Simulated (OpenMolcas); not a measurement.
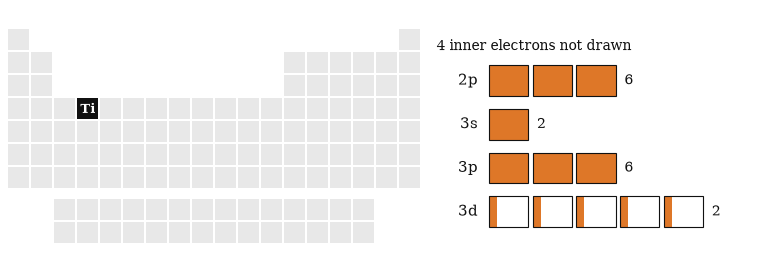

**Figure 1.** Left, the place of titanium in the periodic table; right, the outer shells of the leading configuration of the lowest level: a box for each of the 2l + 1 orbitals, shaded by the share of the shell that is filled, with the electron count at the right.

## Multiconfigurational calculation for Ti²⁺

System: Ti²⁺, among 6 point charges of −1 e at 1.86 Å, tetragonal octahedron (D4h), axial distortion 0.9, whose field is part of the energies.
Method: state-averaged CASSCF, active space 2 electrons in the shell 3d, basis ANO-RCC-VDZP, DKH2 scalar Hamiltonian, spin-orbit coupling by RASSI with atomic mean-field integrals (OpenMolcas).

Input:
```
&GATEWAY
Coord
1

Ti 0.0 0.0 0.0
Basis=ANO-RCC-VDZP
Group=XYZ
NoMove
AngMom=0.0 0.0 0.0
AMFI
XField
3 Angstrom 0
1.860000 0.000000 0.000000 -1.000000
0.000000 1.860000 0.000000 -1.000000
0.000000 0.000000 1.674000 -1.000000
&SEWARD
&RASSCF
FileOrb=start.orb
Symmetry=1
Spin=3
nActEl=2 0 0
Inactive=3 6
Ras2=5 0
CIRoot=10 10 1
SDav=10
CIMx=300
Iter=120 100
PrWF=0.3
OrbListing=Nothing
MaxOrb=0
SupSym
1
10 4 5 6 7 8 11 12 13 14 15
0
>>> COPY $Project.JobIph JOB001
&RASSCF
FileOrb=start.orb
Symmetry=1
Spin=1
nActEl=2 0 0
Inactive=3 6
Ras2=5 0
CIRoot=15 15 1
SDav=15
CIMx=300
Iter=120 100
PrWF=0.3
OrbListing=Nothing
MaxOrb=0
SupSym
1
10 4 5 6 7 8 11 12 13 14 15
0
>>> COPY $Project.JobIph JOB002
&RASSI
NrOfJobIphs=2 10 15
1 2 3 4 5 6 7 8 9 10
1 2 3 4 5 6 7 8 9 10 11 12 13 14 15
IphNames
JOB001
JOB002
EJob
SpinOrbit
DIPRint=1.0
SOCoupling=1000.0
Subsets=2
Property=9
'ANGMOM' 1 'ANGMOM' 2 'ANGMOM' 3 'MLTPL  1' 1 'MLTPL  1' 2 'MLTPL  1' 3
'AMFI' 1 'AMFI' 2 'AMFI' 3
SOProperty=3
'ANGMOM' 1 'ANGMOM' 2 'ANGMOM' 3
```

The file start.orb holds starting orbitals from an earlier step. A driver script formed the levels outside the program, from RASSI's spin-orbit matrix and the active-space energies, averaged over the components of each term or state.

Hardware: 1 thread of Intel Xeon (Sapphire Rapids), 64 GiB of memory available, shared host.

Run as:
```bash
OMP_NUM_THREADS=1 MOLCAS_MEM=1689 MOLCAS_PROJECT=a pymolcas a.inp > a.log  # once for each step of the input, in one work folder
```

Log (extracts):
```
--- SEWARD ---
Basis set label: TI.ANO-RCC...5S4P2D1F.

      Electronic valence basis set:
      ------------------
      Associated Effective Charge  22.000000 au
      Associated Actual Charge     22.000000 au
      Nuclear Model: Point charge

      Shell  nPrim  nBasis  Cartesian Spherical Contaminant
         s      21       5        X
         p      15       4        X
         d      10       2                 X
         f       6       1                 X
                  Relativistic Douglas-Kroll-Hess integrals:
                    - DKH order of Hamiltonian: 2
                    - DKH order of Properties : 0
                  Atomic mean-field integrals
--- RASSCF ---
Wave function specifications:
      -----------------------------

      Number of closed shell electrons          18
      Number of electrons in active shells       2
      Max number of holes in RAS1 space          0
      Max nr of electrons in RAS3 space          0
      Number of inactive orbitals                9
      Number of active orbitals                  5
      Number of secondary orbitals              20
      Spin quantum number                      1.0
      State symmetry                             1
Orbital specifications:
      -----------------------

      Symmetry species                           1   2
                                                ag  au
      Frozen orbitals                            0   0
      Inactive orbitals                          3   6
      Active orbitals                            5   0
      RAS1 orbitals                              0   0
      RAS2 orbitals                              5   0
      RAS3 orbitals                              0   0
      Secondary orbitals                         7  13
      Deleted orbitals                           0   0
      Number of basis functions                 15  19
      Number of CSFs                            10
      Number of root(s) required                10
      Iter CI   SX   CI       RASSCF       Energy    max ROT     max BLB   max BLB  Level Ln srch  Step   QN
          iter iter root      energy       change     param      element    value   shift minimum  type update
 Nr of preliminary CI iterations:   1
        1   1    6    0  -855.58825754    0.00E+00  -1.40E-01*   6  12 2 -6.64E-02*  0.02   0.00    SX    NO
        2   1    6    0  -855.59680290   -8.55E-03*  4.48E-02    4  10 2  4.41E-02*  0.07   0.00    SX    NO
        3   1    6    0  -855.59786409   -1.06E-03* -2.72E-02    6  12 2 -2.48E-02*  0.03   0.00    SX    NO
        4   1    6    0  -855.59823745   -3.73E-04*  1.72E-02    4  10 2  1.57E-02*  0.05   0.00    SX    NO
        5   1    6    0  -855.59839303   -1.56E-04* -6.48E-03    6  12 2 -9.83E-03*  0.04   0.61    QN   YES
        6   1    4    0  -855.59849418   -1.01E-04* -1.52E-04    6  12 2 -2.37E-04*  0.04   1.02    QN   YES
        7   1    3    0  -855.59849423   -5.08E-08* -6.63E-07    6  12 2 -4.35E-06   0.04   1.00    QN   YES
        8   1    2    0  -855.59849423   -8.87E-12  -1.85E-07    6  12 2 -8.09E-07   0.04   1.25    QN   YES
      Convergence after  8 iterations
        9   1    2    0  -855.59849423   -2.27E-13  -1.85E-07    3  12 2  1.71E-08   0.04   1.25    QN   YES
      Natural orbitals and occupation numbers for root  1
      sym 1:   0.945332   0.054668   0.054668   0.945332  -0.000000
      Natural orbitals and occupation numbers for root  2
      sym 1:   0.945332   0.945332  -0.000000   0.054668   0.054668
      Natural orbitals and occupation numbers for root  3
      sym 1:   0.111964   0.888036   0.000000   0.888036   0.111964
::    RASSCF root number  1 Total energy:   -855.64911794
::    RASSCF root number  2 Total energy:   -855.64911794
::    RASSCF root number  3 Total energy:   -855.64192936
::    RASSCF root number  4 Total energy:   -855.61088793
::    RASSCF root number  5 Total energy:   -855.61088793
::    RASSCF root number  6 Total energy:   -855.60217286
::    RASSCF root number  7 Total energy:   -855.57161543
::    RASSCF root number  8 Total energy:   -855.55890658
::    RASSCF root number  9 Total energy:   -855.54515317
::    RASSCF root number 10 Total energy:   -855.54515317
--- RASSCF ---
Wave function specifications:
      -----------------------------

      Number of closed shell electrons          18
      Number of electrons in active shells       2
      Max number of holes in RAS1 space          0
      Max nr of electrons in RAS3 space          0
      Number of inactive orbitals                9
      Number of active orbitals                  5
      Number of secondary orbitals              20
      Spin quantum number                      0.0
      State symmetry                             1
Orbital specifications:
      -----------------------

      Symmetry species                           1   2
                                                ag  au
      Frozen orbitals                            0   0
      Inactive orbitals                          3   6
      Active orbitals                            5   0
      RAS1 orbitals                              0   0
      RAS2 orbitals                              5   0
      RAS3 orbitals                              0   0
      Secondary orbitals                         7  13
      Deleted orbitals                           0   0
      Number of basis functions                 15  19
      Number of CSFs                            15
      Number of root(s) required                15
      Iter CI   SX   CI       RASSCF       Energy    max ROT     max BLB   max BLB  Level Ln srch  Step   QN
          iter iter root      energy       change     param      element    value   shift minimum  type update
 Nr of preliminary CI iterations:   1
        1   1    4    0  -855.54324777    0.00E+00  -2.84E-02    4  11 1 -5.69E-03*  0.03   0.00    SX    NO
        2   1    6    0  -855.54393878   -6.91E-04* -1.45E-02    5  10 2 -1.64E-02*  0.01   0.00    SX    NO
        3   1    6    0  -855.54405523   -1.16E-04* -1.17E-02    6  12 2  9.01E-03*  0.02   0.00    SX    NO
        4   1    5    0  -855.54410799   -5.28E-05*  8.01E-03    4  11 2 -6.69E-03*  0.01   0.00    SX    NO
        5   1    5    0  -855.54413323   -2.52E-05*  3.27E-03    6  12 2  4.65E-03*  0.02   0.59    LS   YES
        6   1    4    0  -855.54415814   -2.49E-05*  7.01E-05    3  12 2 -3.31E-05   0.02   1.01    QN   YES
        7   1    3    0  -855.54415815   -8.79E-09  -5.74E-06    3  10 1 -8.75E-06   0.02   1.09    QN   YES
      Convergence after  7 iterations
        8   1    3    0  -855.54415815   -1.52E-10  -5.74E-06    5   7 2  1.05E-06   0.02   1.09    QN   YES
      Natural orbitals and occupation numbers for root  1
      sym 1:   1.553017   0.007938   0.210014   0.019016   0.210014
      Natural orbitals and occupation numbers for root  2
      sym 1:   0.942560   0.057440   0.057440  -0.000000   0.942560
      Natural orbitals and occupation numbers for root  3
      sym 1:   0.057440   0.057440   0.942560  -0.000000   0.942560
::    RASSCF root number  1 Total energy:   -855.60234291
::    RASSCF root number  2 Total energy:   -855.59954080
::    RASSCF root number  3 Total energy:   -855.59954080
::    RASSCF root number  4 Total energy:   -855.58965994
::    RASSCF root number  5 Total energy:   -855.58807657
::    RASSCF root number  6 Total energy:   -855.55247978
::    RASSCF root number  7 Total energy:   -855.55170414
::    RASSCF root number  8 Total energy:   -855.55170414
::    RASSCF root number  9 Total energy:   -855.54848175
::    RASSCF root number 10 Total energy:   -855.54038470
::    RASSCF root number 11 Total energy:   -855.52082529
::    RASSCF root number 12 Total energy:   -855.52082529
::    RASSCF root number 13 Total energy:   -855.49749363
::    RASSCF root number 14 Total energy:   -855.49434240
::    RASSCF root number 15 Total energy:   -855.40497004
--- RASSI ---
SPIN-FREE ENERGIES:
  (Shifted by EMIN (a.u.) =       -855.6491179442)

 SF State       Relative EMIN(au)   Rel lowest level(eV)    D:o, cm**(-1)      L_eff

     1             0.0000000000        0.0000000000              0.0000         2.9
     2             0.0000000000        0.0000000000              0.0000         2.9
     3             0.0071885885        0.1956114591           1577.7128         3.0
     4             0.0382300144        1.0402916869           8390.5183         2.9
     5             0.0382300144        1.0402916869           8390.5183         2.9
    11             0.0467750293        1.2728133903          10265.9323         3.0
     6             0.0469450835        1.2774408006          10303.2549         3.0
    12             0.0495771450        1.3490628416          10880.9256         2.8
    13             0.0495771450        1.3490628416          10880.9256         2.8
    14             0.0594580049        1.6179347354          13049.5237         2.7
    15             0.0610413785        1.6610205284          13397.0341         3.0
     7             0.0775025191        2.1089509827          17009.8368         1.0
     8             0.0902113622        2.4547762199          19799.1055         3.0
    16             0.0966381625        2.6296583666          21209.6251         4.0
    17             0.0974138028        2.6507646128          21379.8585         3.5
    18             0.0974138028        2.6507646128          21379.8585         3.5
    19             0.1006361932        2.7384503230          22087.0914         3.5
    10             0.1039647711        2.8290255415          22817.6298         1.2
     9             0.1039647711        2.8290255415          22817.6298         1.2
    20             0.1087332462        2.9587823596          23864.1891         3.5
    21             0.1282926501        3.4910208537          28156.9821         3.9
    22             0.1282926501        3.4910208537          28156.9821         3.9
    23             0.1516243161        4.1259078302          33277.6909         3.1
    24             0.1547755418        4.2116570506          33969.3050         3.2
    25             0.2441479074        6.6436030103          53584.2720         1.7
     Dipole printing threshold changed to   1.00000000E+00
Eigenvalues of complex Hamiltonian:
   -----------------------------------
  (Shifted by EMIN (a.u.) =       -855.6491179442)

 SO State       Relative EMIN(au)   Rel lowest level(eV)    D:o, cm**(-1)     J-value

     1            -0.0004289026        0.0000000000              0.0000         2.0
     2            -0.0004188738        0.0002728992              2.2011         2.0
     3            -0.0000246893        0.0109992042             88.7146         2.2
     4            -0.0000246893        0.0109992042             88.7146         2.2
     5             0.0003603832        0.0214775614            173.2282         2.0
     6             0.0003979495        0.0224997937            181.4731         2.1
     7             0.0071925719        0.2073908875           1672.7203         3.1
     8             0.0071925719        0.2073908875           1672.7203         3.1
     9             0.0071993454        0.2075752043           1674.2069         3.3
    10             0.0381221291        1.0490270151           8460.9735         2.5
    11             0.0381412751        1.0495480034           8465.1755         2.5
    12             0.0382027234        1.0512200971           8478.6619         2.7
    13             0.0382027234        1.0512200971           8478.6619         2.7
    14             0.0383238901        1.0545172110           8505.2549         2.5
    15             0.0383379669        1.0549002614           8508.3444         2.5
    16             0.0467693998        1.2843312393          10358.8300         2.2
    17             0.0468662892        1.2869677324          10380.0948         2.5
    18             0.0468662892        1.2869677324          10380.0948         2.5
    19             0.0469569645        1.2894351349          10399.9957         2.7
    20             0.0496773879        1.3634616266          10997.0597         2.3
    21             0.0496773879        1.3634616266          10997.0597         2.3
    22             0.0594659345        1.6298215488          13145.3973         2.1
    23             0.0610344954        1.6725042637          13489.6566         2.4
    24             0.0775030573        2.1206366623          17104.0882         1.6
    25             0.0775037757        2.1206562114          17104.2458         1.3
    26             0.0775037757        2.1206562114          17104.2458         1.3
    27             0.0901900912        2.4658684426          19888.5703         2.5
    28             0.0901900912        2.4658684426          19888.5703         2.5
    29             0.0902081087        2.4663587244          19892.5247         2.7
    30             0.0966411826        2.6414115831          21304.4212         1.6
    31             0.0974476401        2.6633564102          21481.4181         2.6
    32             0.0974476401        2.6633564102          21481.4181         2.6
    33             0.1005767621        2.7485041571          22168.1810         2.6
    34             0.1037185421        2.8339963464          22857.7220         1.2
    35             0.1037805630        2.8356840202          22871.3341         1.3
    36             0.1039730395        2.8409215735          22913.5778         1.5
    37             0.1039730395        2.8409215735          22913.5778         1.5
    38             0.1042027470        2.8471722316          22963.9927         1.2
    39             0.1042198918        2.8476387665          22967.7556         1.2
    40             0.1087687367        2.9714191412          23966.1116         2.9
    41             0.1282971070        3.5028131692          28252.0935         3.8
Weights of the five most important spin-orbit-free states for each spin-orbit state.

 SO State  Total energy (au)           Spin-free states, spin, and weights
 -------------------------------------------------------------------------------------------------------
    1        -0.000429       2 1.0  0.4998    1 1.0  0.4998    6 1.0  0.0002    4 1.0  0.0001    5 1.0  0.0001
    2        -0.000419       2 1.0  0.4999    1 1.0  0.4999    4 1.0  0.0001    5 1.0  0.0001   14 0.0  0.0001
    3        -0.000025       2 1.0  0.9689    1 1.0  0.0287    3 1.0  0.0022    6 1.0  0.0001   12 0.0  0.0000
    4        -0.000025       1 1.0  0.9689    2 1.0  0.0287    3 1.0  0.0022    6 1.0  0.0001   13 0.0  0.0000
    5         0.000360       1 1.0  0.4973    2 1.0  0.4973    3 1.0  0.0051    4 1.0  0.0001    5 1.0  0.0001
    6         0.000398       1 1.0  0.4999    2 1.0  0.4999    4 1.0  0.0001    5 1.0  0.0001   16 0.0  0.0000
    7         0.007193       3 1.0  0.9975    2 1.0  0.0011    1 1.0  0.0011    4 1.0  0.0001    5 1.0  0.0001
    8         0.007193       3 1.0  0.9975    1 1.0  0.0011    2 1.0  0.0011    5 1.0  0.0001    4 1.0  0.0001
    9         0.007199       3 1.0  0.9942    1 1.0  0.0026    2 1.0  0.0026    4 1.0  0.0002    5 1.0  0.0002
   10         0.038122       4 1.0  0.4995    5 1.0  0.4995   14 0.0  0.0007    8 1.0  0.0002    1 1.0  0.0001
   11         0.038141       4 1.0  0.4996    5 1.0  0.4996    6 1.0  0.0005    1 1.0  0.0001    2 1.0  0.0001
   12         0.038203       5 1.0  0.9969   12 0.0  0.0020   13 0.0  0.0004    6 1.0  0.0004    3 1.0  0.0003
```

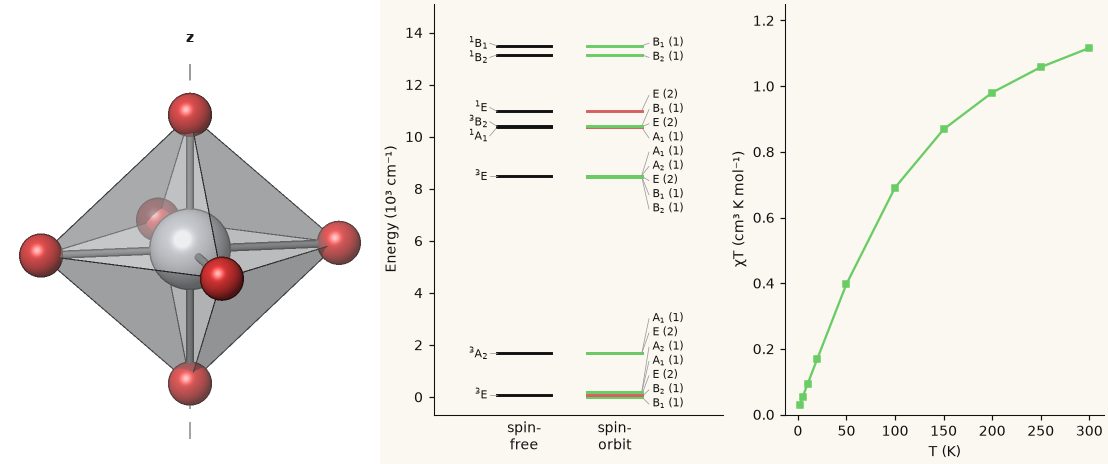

**Figure 2.** Ti²⁺ (3d²) among 6 point charges of −1 e at 1.86 Å, arranged as: tetragonal octahedron (D4h), axial distortion 0.9, with its levels and susceptibility. Labels give the representation in O, Td, D4 or D3 as the site allows (double group for half-integer spin) where it could be assigned and, in brackets, the degeneracy; spin-free states, where drawn, share the zero of the spin-orbit levels. Powder susceptibility by Van Vleck's formula. The ground level is B₁, non-degenerate, 100 % from states of spin multiplicity 3. The next level lies at 2.2 cm⁻¹ (B₂). The lowest spin-free state is ³E, from the free-ion F term; of the same spin there follow at 1,580 cm⁻¹ (³A₂), 8,390 cm⁻¹ (³E) and 10,300 cm⁻¹ (³B₂) above it. χT is 0.0296 cm³ K mol⁻¹ at 2 K and 1.12 at 300 K, an effective moment of 2.99 μB.

Key numbers:

```tsv
quantity	value
outcome	converged
energy of the lowest spin-free term	−855.64912 hartree
energy of the lowest spin-orbit level	−855.64955 hartree
largest spread among components of a term	0.0 cm⁻¹
wall time	5.4 s
```

Remarks:

Without dynamic correlation the splittings between terms come out too large, often by 20 to 50 %. Caveats: point charges lack covalency, field too small at true ligand charges.
